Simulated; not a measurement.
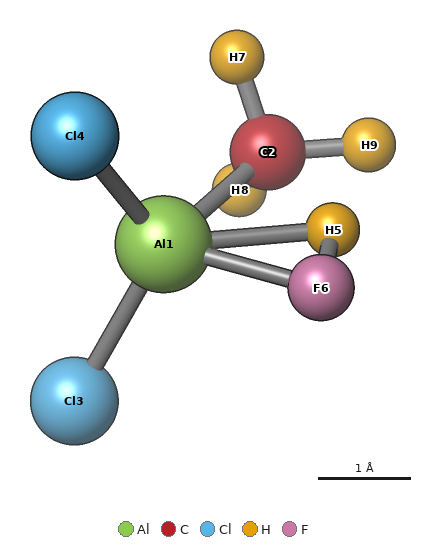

**Figure 1.** The structure (ball-and-stick view, seen at a tilt; atoms are numbered from 1 in the order of the input). Sticks mark near contacts.

**Run report: CH4AlCl2F, single-point calculation**

The run: single-point calculation of CH4AlCl2F. Method and program: RKS PBE0-D4/def2-TZVPP.

The geometry is a transition state. The reaction was set up to form Al1–F6 and C2–H5 and to break Al1–C2 and H5–F6 (atoms counted from 1 in the order of the input); sticks are drawn by distance alone. The geometry comes from this level: PBE0-D4/def2-TZVP.

Log
```
Functional definition: PBE0
  name "PBE0"
  cite "Adamo & Barone, J. Chem. Phys. 110, 6158 (1999) doi:10.1063/1.478522"
  cite "Perdew, Burke & Ernzerhof, Phys. Rev. Lett. 77, 3865 (1996) doi:10.1103/PhysRevLett.77.3865"
  parent pbe
  parameter a = 0.25
  parameter kappa = 0.804
  parameter beta = 0.06672455060314922
  exchange = (1 - a)*pbe_x(kappa = kappa, mu = beta*pi^2/3) + a*exact_x
  correlation = pbe_c(beta = beta)
1522 factors; their error is unknown
mean field evaluation 1: about -35447.4677 eV, gradient 5.3e1 eV
mean field evaluation 2: about -35446.4881 eV, gradient 5.4e1 eV
mean field evaluation 4: about -35453.1640 eV, gradient 1.9e0 eV
mean field evaluation 8: about -35453.1670 eV, gradient 3.4e-2 eV
mean field evaluation 16: about -35453.2480 eV, gradient 2.7e-5 eV
mean field -35453.24796942 eV, -1302.8828318015 hartree, gradient 2.7e-5 eV, S^2 0.000000; 0 other end points of the search recorded, 0 dependent functions left out
reference -35453.24800057 eV, -1302.8828329462 hartree; 33, 33 occupied and 211, 211 virtual orbitals, 1522 factors
Total energy: -35453.43317310 eV, -1302.8896379114 hartree
```

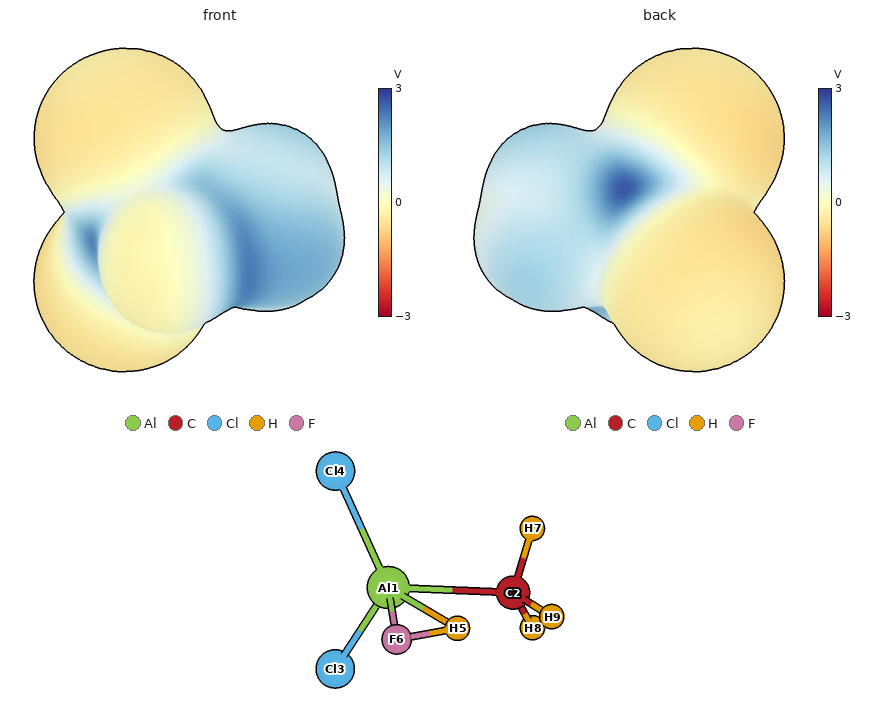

**Figure 2.** The molecular electrostatic potential painted on the density surface at 0.002 e/bohr³, seen at a tilt and from behind; red is negative and blue positive. The bare structure is drawn below in the same view.

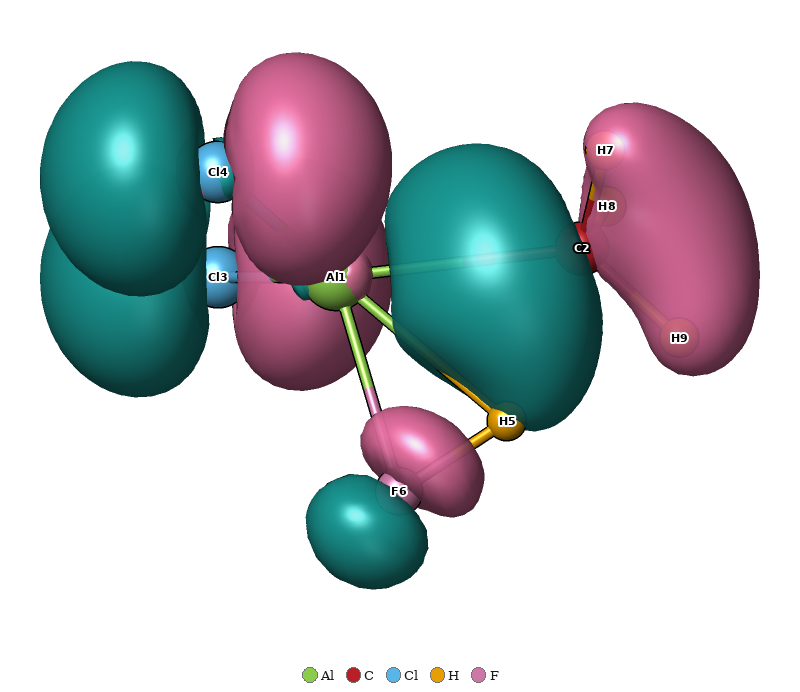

**Figure 3.** The HOMO−1 at ±0.1 Å⁻³ᐟ² (teal and pink are the two phases), seen from the side. By Hirshfeld shares it lies mainly on C2 (25 %), Cl3 (25 %), Cl4 (25 %) and Al1 (10 %). Its energy is −9.06 eV.

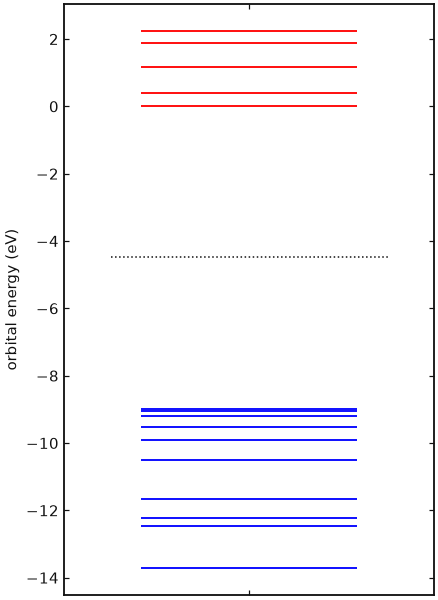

**Figure 4.** Orbital energies near the frontier; the dotted line parts filled from empty levels, and levels within 0.02 eV of each other stand side by side. Highest filled −8.99 eV, lowest empty 0.02 eV, 9.01 eV apart.

This output came from the following input.

Input file
```yaml
crystal:
  periodic: [false, false, false]
  atoms:
    - {symbol: Al, position_ang: [-0.089840, -0.983716, 0.297871]}
    - {symbol: C, position_ang: [-0.281168, 0.997594, -0.123719]}
    - {symbol: Cl, position_ang: [-1.268119, -2.274674, -0.846860]}
    - {symbol: Cl, position_ang: [0.259776, -1.459953, 2.302103]}
    - {symbol: H, position_ang: [1.036935, 0.224014, -0.557186]}
    - {symbol: F, position_ang: [1.562062, -0.701495, -0.573546]}
    - {symbol: H, position_ang: [-0.455978, 1.457093, 0.852219]}
    - {symbol: H, position_ang: [-1.188709, 1.058164, -0.729063]}
    - {symbol: H, position_ang: [0.425042, 1.682873, -0.621819]}
basis:
  gaussian: {orbitals: def2-TZVPP}
hamiltonian: {xc: pbe0, dispersion: d4}
output: {orbitals: {seedname: orbitals}}
```

Launch command:
```bash
dft run in.yaml --threads 4 --pin off --events-out ev --progress --plain --max-ram 9574MiB
```

Results in brief

- outcome: converged
- total energy: −35453.4332 eV
- mean-field energy: −35453.2480 eV
- dispersion energy: −0.1852 eV
- SCF solution under orbital rotations: stable
- HOMO: −8.99 eV
- LUMO: 0.02 eV
- hardware: 4 threads of Arm Neoverse V1, 23 GiB of memory available, shared host
- wall time: 3.7 s (CPU time 14 s)
- peak memory: 0.7 GiB
